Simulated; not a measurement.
**HgS (Cinnabar): spin-orbit coupling beyond the local functionals**

How far does spin-orbit coupling move the gap of HgS (Cinnabar)?

Main program and level: unnamed code; density functionals with and without spin-orbit coupling, plane waves, PAW.

**1. The starting structure**

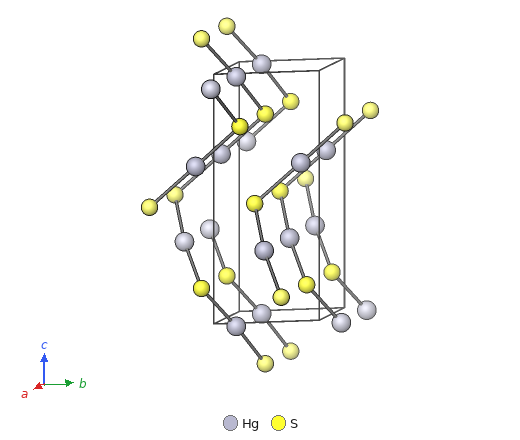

The starting structure, seen slightly off an axis (mercury light grey, sulfur yellow). 2×1×1 cells are drawn. Some periodic images of atoms are drawn too.

The cell and positions come from the Crystallography Open Database and are kept as given unless a step says otherwise. Spin-orbit coupling is left out unless a step names it. The default PAW set here is soft_2. Its files were made with PBE.

**2. HSE06, 6×6×2 mesh**

This step: DFT, HSE06, plane waves, PAW.

input.yaml

```yaml
crystal:
  lattice:
    - [4.145, 0.0, 0.0]
    - [-2.0725, 3.5896752987, 0.0]
    - [0.0, 0.0, 9.496]
  atoms:
    - { symbol: Hg, position: [0.7198, 0.0, 0.6666666667] }
    - { symbol: Hg, position: [0.0, 0.7198, 0.3333333333] }
    - { symbol: Hg, position: [0.2802, 0.2802, 0.0] }
    - { symbol: S, position: [0.4889, 0.0, 0.1666666667] }
    - { symbol: S, position: [0.0, 0.4889, 0.8333333333] }
    - { symbol: S, position: [0.5111, 0.5111, 0.5] }
kpoints:
  mp_grid: { grid: [6, 6, 2] }
  band_path:
    path:
      - [0.0, 0.0, 0.0]
      - [0.5, 0.0, 0.0]
      - [0.33333333, 0.33333333, 0.0]
      - [0.0, 0.0, 0.5]
      - [0.5, 0.0, 0.5]
      - [0.33333333, 0.33333333, 0.5]
      - [0.0, 0.0, 0.3]
    npoints: 1
hamiltonian:
  xc: hse06
scf:
  occupations: { method: fixed }
  n_extra_bands: 6
output:
  eigenvalues: true
```

Launch:

```console
> dft run input.yaml --threads 3 --pin off --max-ram 92160MiB --backend cuda --events-out ev --progress --plain --runs-dir out --devices 1 --max-vram 13GiB
```

Numbers of over 12 decimals in the logs are rounded to 6 here.

Output:

```text
scf.n_extra_bands = 6 over 39 filled bands (N_el = 78.0): the run solves 45 bands
GPUs: using 1 of 1 available (devices: 1).
Engine: dft, x86_64-unknown-linux-gnu
Pseudopotentials: kind: paw
Pseudopotential: Hg, paw, valence charge 20, recommended cutoff 420 eV (normal), Hg.paw
Pseudopotential: S, paw, valence charge 6, recommended cutoff 420 eV (normal), S.paw
Functional definition: HSE06
  parameter a = 0.25
  parameter omega = 0.11/bohr
  exchange = pbe_x - a*pbe_x_sr(omega) + a*exact_x_sr(omega)
  correlation = pbe_c
davidson cushion auto → on  (no smearing: the cushion is to keep the highest requested band from converging to the state above it; pin scf.eigensolver.cushion to override)
device memory: the entry about to start is reckoned to put 2.0 GiB on a device that reports 39.3 GiB free (of which the cap on the GPU budget leaves the run 13.0 GiB)
GPU FFT provider: cuFFT
GPU libraries: cuBLAS 13.8.2, cuFFT 12.4.0, cuSOLVER 12.3.4
Crystal: 6 atoms, lattice volume = 141.293 Å³
Basis set: ecut = 420 eV, 2683 PW (Γ)
Bands: 45, of which v1, the nominal top of the filled ones, is band 39 counted from 1 (38 counted from 0)
Symmetry: 6 space group operations
Space group: P3221 (ITA 154), of the structure as read, at distance tolerance 5.2e-5 Å
k-points: 14 of 72 (time reversal used)
Non-local potential: Hg, projectors of the file, l = 0: 3, l = 1: 2, l = 2: 2, l = 3: 1
Non-local potential: S, projectors of the file, l = 0: 2, l = 1: 2, l = 2: 2
PAW form: soft (Blöchl's): semilocal exchange-correlation on the pseudo side does not see the compensation charge
PAW frozen core: Hg, regenerated for the run's functional, and the local potential with it (the file was generated under x = pbe(κ = 0.804, μ = 0.219515), c = pbe(β = 0.066725))
PAW frozen core: S, regenerated for the run's functional, and the local potential with it (the file was generated under x = pbe(κ = 0.804, μ = 0.219515), c = pbe(β = 0.066725))
PAW one-centre angular grid: Hg, 590 points (default); XC on 64 Gauss nodes
PAW one-centre angular grid: S, 110 points (default); XC on 64 Gauss nodes
Initial density: superposition of atomic densities (neutral atoms: chi_scale 0, normalization atom), corrected by the library's trained network
Initial wavefunctions: pseudopotential atomic-orbital guess
GPU buffer pool allocated for 57600 grid points (all kernels)
GPU transforms: local potential and band sums: pruned to the plane-wave sphere, on 27×27×64
Functional: x = pbe(κ = 0.804, μ = 0.219515), c = pbe(β = 0.066725), warm-up for x = pbe(κ = 0.804, μ = 0.219515) + 0.25 (exact − pbe) at short range (hse, ω = 0.207870 Å⁻¹), c = pbe(β = 0.066725); HSE06 as pw.x's `hse` composes it (authors' and Libxc's form: `xc: wpbeh`)
[...]
Frozen-core exchange: fock
SCF iter   1: F=—  HF=-44158.940278 eV  |F-HF|=—  |Δ(HF+E_count)|=         —  Δρ=6.21e-5  dr2=2.19e-6  ethr=5.67e-7  ⟨swp⟩=3.1  Hψ=1585  notcnv=0
preconditioner: auto → none  [insulator: Δε(μ)=2.305 eV  Ē_g=11.390 eV  n_scr=36 (ndim 8)  ℏωp=23.0 eV  f_vac=0.028]
iter 2 solved again at ethr=1.88e-10 eV; its pass at ethr=2.69e-9 eV (dr2=1.46e-7 eV) is discarded
SCF iter   2: F=—  HF=-44158.940277 eV  |F-HF|=—  |Δ(HF+E_count)|=   6.52e-7  Δρ=1.92e-5  dr2=2.21e-7  ethr=1.88e-10  ⟨swp⟩=2.0  Hψ=3146  notcnv=0
SCF iter   3: F=-44158.940278 eV  HF=-44158.940278 eV  |F-HF|=1.06e-8  |Δ(HF+E_count)|=   4.31e-7  Δρ=3.15e-6  dr2=1.53e-8  ethr=1.88e-10  ⟨swp⟩=4.8  Hψ=1893  notcnv=0  defer=5
SCF 3 converged in 3 iterations: F = -44158.940278 eV  dr2 = 1.53e-8
hybrid outer 2: dexx = +1.005e-6 eV, tail = 8.49e-8 eV, Δε = 1.71e-3 eV (about 5.42e-5 eV left of the loop's levels)
device memory: the entry about to start is reckoned to put 0.8 GiB on a device that reports 40.7 GiB free (of which the cap on the GPU budget leaves the run 13.0 GiB)
NSCF: frozen V_eff on 7 k-points
hybrid SCF converged: 2 outer / 9 inner (+3 warm-up), last move |dexx| = 1.00e-6 eV, tail = 8.49e-8 eV
Stability not checked: this state was not tested for a lower state beside it, because the functional holds exact exchange (a hybrid, or Hartree-Fock), whose exchange loop this test does not read (fock_operator; see scf.lower_state_search)
Free energy (F): -44158.940278 eV
Frozen-core exchange: fock
Harris-Foulkes:  -44158.940278 eV  (|F-HF|=1.06e-8)
Internal energy: -44158.940278 eV  (E = F + TS)
E sigma→0 (E₀):  -44158.940278 eV
Fermi energy:    8.254467 eV
--- Per-component energies (eV) ---
  E_band       = -1596.013990
  E_kinetic    = 2129.723726
  E_local      = -9776.519240  (includes V_loc(G=0)·N_el)
  E_nonlocal   = 310.753462
  E_hartree    = 4156.270287
  E_xc         = -760.215005
  E_vxc        = -832.206622  (∫ρ·V_xc dr)
  E_exx        = -266.936511  (= α·E_x^exact, valence–valence)
  E_paw        = -31569.623557  (= ΣΔE_a)
  E_vpaw       = -1206.435184  (= ΣTr[D̂ρ^β])
  E_aug_tail   = 0.002818  (compensation charges beyond the density's cutoff)
  E_ewald      = -8376.619933
  E_core_change = -5.776325  (= ΣΔE_core)
  E_smearing   = -0.000000  (= −TS)
  E_closure    = -0.000000  (closes the sum)
  Σ components = -44158.940278   (vs F -44158.940278, Δ=0.00e0)
--- Band table (eV; the first three rows and the last of 14) ---
  k-point 0: bands = [... 35 lower, 7.0770, 7.8744, 8.2545, 8.2545, 10.5599, 12.6222, 12.6222, 14.4373, ... 2 higher]
  k-point 1: bands = [... 35 lower, 6.9584, 8.1907, 8.2468, 8.2468, 11.6284, 11.6284, 12.1892, 14.4140, ... 2 higher]
  k-point 2: bands = [... 35 lower, 7.1725, 7.4406, 7.8550, 8.1506, 11.1828, 12.9636, 13.2084, 13.6444, ... 2 higher]
  k-point 13: bands = [... 35 lower, 6.1462, 6.1632, 6.1632, 7.7272, 12.0437, 12.8253, 12.8253, 14.2491, ... 2 higher]
```

Elapsed: 30 s, on 1 × NVIDIA H100 80GB HBM3 (shared by 6 runs) with 3 threads of AMD EPYC 7R13 (Zen 3), shared host; peak memory 1.5 GiB.

Reading the cycles: dr2 is the Hartree energy of the density residual (eV), the measure of convergence; HF is the Harris–Foulkes estimate of the energy, which meets the free energy F at convergence.

Numbers from this step:

| Item | Value |
| --- | --- |
| gap | 2.275 eV |
| valence top at | k = (0.000, 0.000, 0.300) |
| conduction bottom at | Γ |
| least direct gap | 2.305 eV |
| exact-exchange fraction | 0.25 |

The gap is indirect, with the least direct gap 0.03 eV higher.

**3. HSE06+SOC, 6×6×2 mesh**

The many-body steps leave out spin-orbit coupling, so its effect is taken from a two-component run, with twice the bands.

This step: DFT, HSE06 with spin-orbit coupling, plane waves, PAW.

input.yaml, as its differences from that of step 2:

```diff
@@ -28,3 +28,6 @@
   occupations: { method: fixed }
-  n_extra_bands: 6
+  n_extra_bands: 12
+magnetization:
+  noncollinear: true
+  spin_orbit: true
 output:
```

Output:

```text
[...]
GPUs: using 1 of 1 available (devices: 1).
[...]
non-collinear run that drives no moment, with spin-orbit: no starting moment large enough to seed its density (crystal.atoms[].spin), no starting occupations that ask for one, no magnetisation constraint and no magnetic field, so the semilocal B_xc is pinned to zero
[...]
GPU FFT provider: cuFFT
GPU libraries: cuBLAS 13.8.2, cuFFT 12.4.0, cuSOLVER 12.3.4
Crystal: 6 atoms, lattice volume = 141.293 Å³
Basis set: ecut = 420 eV, 2683 PW (Γ)
Bands: 90, of which v1, the nominal top of the filled ones, is band 78 counted from 1 (77 counted from 0)
Symmetry: 6 space group operations + 6 with time reversal
[...]
k-points: 14 of 72 (time reversal used)
Projection manifold: j_resolved (fully-relativistic pseudo-atomic orbitals)
[...]
GPU buffer pool allocated for 57600 grid points (all kernels)
[...]
SCF iter   1: F=—  HF=-44269.351540 eV  |F-HF|=—  |Δ(HF+E_count)|=         —  Δρ=3.05e-2  dr2=1.18e0  dr2_m=0.00e0 (ungated)  ethr=1.00e-1  |M|=0.00e0 ∫|m|=0.00e0 μB  |m|>n=0.0e0 m-floor=0.0e0 τ_xc=0.0e0  β_m=0.30  ⟨swp⟩=5.6  Hψ=4221  notcnv=0
[...]
SCF iter   5: F=-44269.195663 eV  HF=-44269.195667 eV  |F-HF|=3.59e-6  |Δ(HF+E_count)|=   8.89e-6  Δρ=2.75e-4  dr2=4.43e-5  dr2_m=0.00e0 (ungated)  ethr=6.50e-7  |M|=0.00e0 ∫|m|=0.00e0 μB  |m|>n=0.0e0 m-floor=0.0e0 τ_xc=0.0e0  ⟨swp⟩=3.0  Hψ=3293  notcnv=0
SCF 1 stopped early in 5 iterations: F = -44269.195663 eV  dr2 = 4.43e-5
[...]
GPU FFT provider: cuFFT
GPU libraries: cuBLAS 13.8.2, cuFFT 12.4.0, cuSOLVER 12.3.4
Projection manifold: j_resolved (fully-relativistic pseudo-atomic orbitals)
[...]
GPU buffer pool allocated for 57600 grid points (all kernels)
[...]
Frozen-core exchange: fock
SCF iter   1: F=—  HF=-44204.759941 eV  |F-HF|=—  |Δ(HF+E_count)|=         —  Δρ=7.99e-3  dr2=6.53e-2  dr2_m=0.00e0 (ungated)  ethr=5.68e-7  |M|=0.00e0 ∫|m|=0.00e0 μB  |m|>n=0.0e0 m-floor=0.0e0 τ_xc=0.0e0  β_m=0.30  ⟨swp⟩=7.0  Hψ=6550  notcnv=0
[...]
SCF iter   5: F=-44204.766514 eV  HF=-44204.766519 eV  |F-HF|=5.58e-6  |Δ(HF+E_count)|=   4.38e-4  Δρ=1.29e-4  dr2=1.73e-5  dr2_m=0.00e0 (ungated)  ethr=1.38e-7  |M|=0.00e0 ∫|m|=0.00e0 μB  |m|>n=0.0e0 m-floor=0.0e0 τ_xc=0.0e0  ⟨swp⟩=4.1  Hψ=3793  notcnv=0
SCF 2 stopped early in 5 iterations: F = -44204.766514 eV  dr2 = 1.73e-5
[...]
hybrid outer 1: dexx = +3.323e-2 eV, tail = 1.17e-4 eV
GPU FFT provider: cuFFT
GPU libraries: cuBLAS 13.8.2, cuFFT 12.4.0, cuSOLVER 12.3.4
Projection manifold: j_resolved (fully-relativistic pseudo-atomic orbitals)
GPU buffer pool allocated for 57600 grid points (all kernels)
[...]
Frozen-core exchange: fock
SCF iter   1: F=—  HF=-44204.766591 eV  |F-HF|=—  |Δ(HF+E_count)|=         —  Δρ=6.86e-5  dr2=5.96e-6  dr2_m=0.00e0 (ungated)  ethr=7.52e-7  |M|=0.00e0 ∫|m|=0.00e0 μB  |m|>n=0.0e0 m-floor=0.0e0 τ_xc=0.0e0  β_m=0.30  ⟨swp⟩=3.0  Hψ=3149  notcnv=0
[...]
SCF iter   4: F=-44204.766590 eV  HF=-44204.766590 eV  |F-HF|=5.46e-10  |Δ(HF+E_count)|=   3.42e-8  Δρ=2.26e-6  dr2=5.54e-9  dr2_m=0.00e0 (ungated)  ethr=4.85e-12 (applied; sched 2.80e-12)  |M|=0.00e0 ∫|m|=0.00e0 μB  |m|>n=0.0e0 m-floor=0.0e0 τ_xc=0.0e0  ⟨swp⟩=2.0  Hψ=5968  notcnv=0
SCF 3 converged in 4 iterations: F = -44204.766590 eV  dr2 = 5.54e-9
[...]
NSCF: frozen V_eff on 7 k-points
[...]
Magnetization: |M| = 0.0000 μB,  M = (+0.0000, +0.0000, +0.0000) μB
Absolute magnetization: 0.0000 μB (∫|m|)
  site 0: m = (+0.0000, +0.0000, +0.0000) μB, |m| = 0.0000 μB  (R = 0.98 Å)
  site 1: m = (+0.0000, +0.0000, +0.0000) μB, |m| = 0.0000 μB  (R = 0.98 Å)
  site 2: m = (+0.0000, +0.0000, +0.0000) μB, |m| = 0.0000 μB  (R = 0.98 Å)
  site 3: m = (+0.0000, +0.0000, +0.0000) μB, |m| = 0.0000 μB  (R = 0.98 Å)
  site 4: m = (+0.0000, +0.0000, +0.0000) μB, |m| = 0.0000 μB  (R = 0.98 Å)
  site 5: m = (+0.0000, +0.0000, +0.0000) μB, |m| = 0.0000 μB  (R = 0.98 Å)
Free energy (F): -44204.766591 eV
Frozen-core exchange: fock
[...]
Internal energy: -44204.766591 eV  (E = F + TS)
E sigma→0 (E₀):  -44204.766591 eV
Fermi energy:    8.282912 eV
[...]
--- Band table (eV; the first three rows and the last of 14) ---
  k-point 0: bands = [... 74 lower, 8.2708, 8.2708, 8.2765, 8.2765, 10.5851, 10.5851, 12.5507, 12.5507, ... 8 higher]
  k-point 1: bands = [... 74 lower, 8.2727, 8.2727, 8.2829, 8.2829, 11.6037, 11.6037, 11.6609, 11.6609, ... 8 higher]
  k-point 2: bands = [... 74 lower, 7.8530, 7.8839, 8.1517, 8.1784, 11.1885, 11.1917, 12.9153, 12.9474, ... 8 higher]
  k-point 13: bands = [... 74 lower, 6.2150, 6.2150, 7.7375, 7.7375, 12.0290, 12.0290, 12.7746, 12.7870, ... 8 higher]
```

Run time: 90 s. Hardware: 1 × NVIDIA H100 80GB HBM3 (shared by 6 runs) with 3 threads; peak memory 2.5 GiB.

Numbers from this step:

```yaml
gap: 2.269 eV
valence_top_at: k = (0.000, 0.000, 0.300)
conduction_bottom_at: Γ
least_direct_gap: 2.309 eV
exact_exchange_fraction: 0.25
```

The gap stands −0.01 eV against HSE06.

**4. Together**

Times are wall times on 1 × NVIDIA H100 80GB HBM3 (shared by 6 runs) with 3 threads of AMD EPYC 7R13 (Zen 3), shared host, good to a factor of about two.

```tsv
level	gap (eV)	with coupling (eV)	change (eV)	time	with coupling
HSE06	2.27	2.27	−0.01	30 s	90 s
```

**5. Outcome**

```
HSE06     : 2.27 eV
HSE06+SOC : 2.27 eV
```

**Reading.** Spin-orbit coupling changes the gap by −0.01 eV and the least direct gap by +0.003 eV.

[Paths, hosts, dates, memory and timing lines, banners, echoed tables and standing remarks are left out of the program output.]

[Logs are printed without paths, hosts, clocks, repeated set-up lines and the standing remarks that a program may print on its own settings, such as how far it seeks lower states.]

[Runs of the session that timed out or met a known fault of the program may be left out.]

[Cells called generated may have been cut or substituted from an entry of the Crystallography Open Database or the Materials Project.]

[Hosts, paths, dates, database ids (printed as entryN), source tags and the programs' standing remarks are cut or masked in the printed files.]
